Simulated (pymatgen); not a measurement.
# X-ray and neutron powder patterns of MnF₄

MnF₄ in the monoclinic space group P2₁/c, with a = 5.360 Å, b = 4.602 Å, c = 5.248 Å and β = 117.2° (computed by DFT). The two patterns below are simulations from the same structure, for Cu Kα radiation (1.5418 Å) and neutrons of 1.594 Å (without magnetic scattering). The axis Q = 4π sin θ/λ doesn’t depend on the wavelength, so lines of the same planes stand at the same place.

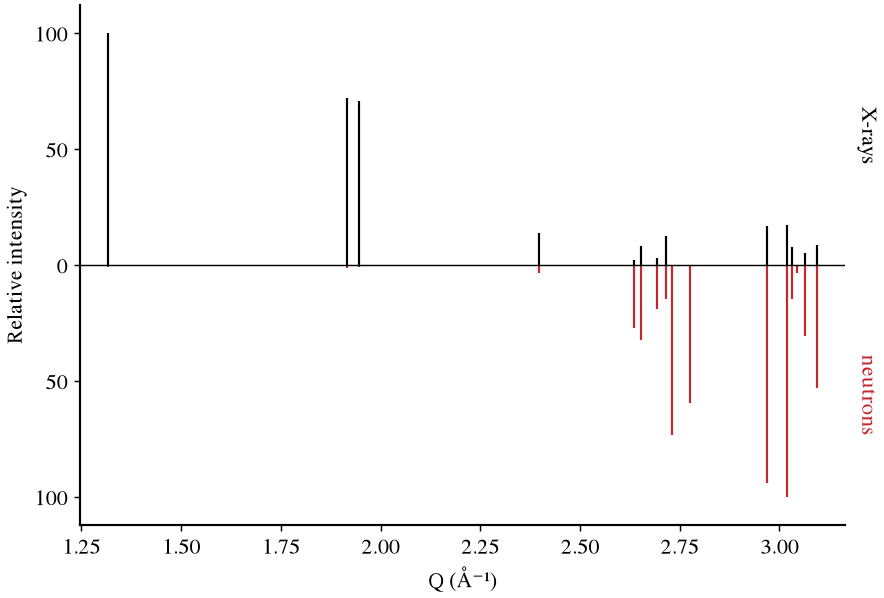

In the range that both cover, (100) (d = 4.768 Å) is the strongest line with X-rays and (012) (d = 2.082 Å) with neutrons. (012) goes from 17 % with X-rays to 100 % with neutrons. (100) goes from 100 % with X-rays to 1 % with neutrons. X-rays scatter from electrons, so Mn with 25 of them outweighs F with 9, and the atoms' scattering falls off towards high Q. Neutrons scatter from nuclei, without such a fall-off, and with scattering lengths that have nothing to do with the number of electrons: −3.7 fm for Mn and 5.7 fm for F. The negative sign of Mn means a phase opposite to that of the other nuclei. The X-ray pattern was computed with B factors of 1.2 to 2.0 Å², the neutron pattern with the atoms at rest. Both patterns are scaled to their strongest line in the range shown; lines under about 1 % are missing. Whether MnF₄ takes this structure at room conditions isn't tested here.

What the underlying runs cost (pymatgen, MnF4), all on 1 thread of Arm Neoverse V1, shared host:

| run | wall time |
| --- | --- |
| X-ray powder pattern | 1.5 s |
| neutron powder pattern | 1.5 s |
